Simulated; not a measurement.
# Ir: how the functional changes the phonons

Iridium (Ir, space group Fm3̄m, No. 225). Each set was computed at the lattice constants that its functional gives at zero pressure. All runs share their settings: phonons by linear response on a 4 × 4 × 4 mesh of wavevectors (a plane-wave cutoff of 420 eV and 24 × 24 × 24 k-points).

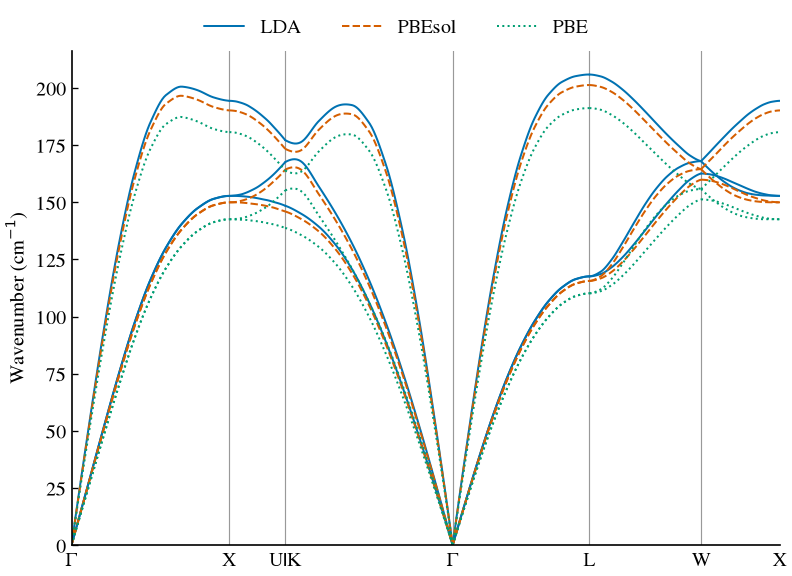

```
functional  lattice constants  highest frequency on the path
       LDA        a = 3.811 Å                       206 cm⁻¹
    PBEsol        a = 3.831 Å                       201 cm⁻¹
       PBE        a = 3.871 Å                       191 cm⁻¹
```

LDA has the smallest cell and the highest top frequency, PBE the largest cell and the lowest: 4.8 % more volume goes with a top frequency 7.1 % lower. At X the lowest branch lies at 153 cm⁻¹ (LDA), 150 cm⁻¹ (PBEsol) and 143 cm⁻¹ (PBE).

Wall times of the underlying runs (DFPT phonons, Ir, 1 atom, k-mesh 24×24×24, cutoff 420 eV, q-mesh 4×4×4), on shared hosts:

| level | hardware | wall time |
| --- | --- | --- |
| LDA | 4 threads of Arm Neoverse V1 | 5.1 min |
| PBEsol | 4 threads of Arm Neoverse V2 | 4.4 min |
| PBE | 4 threads of Arm Neoverse V2 | 4.2 min |
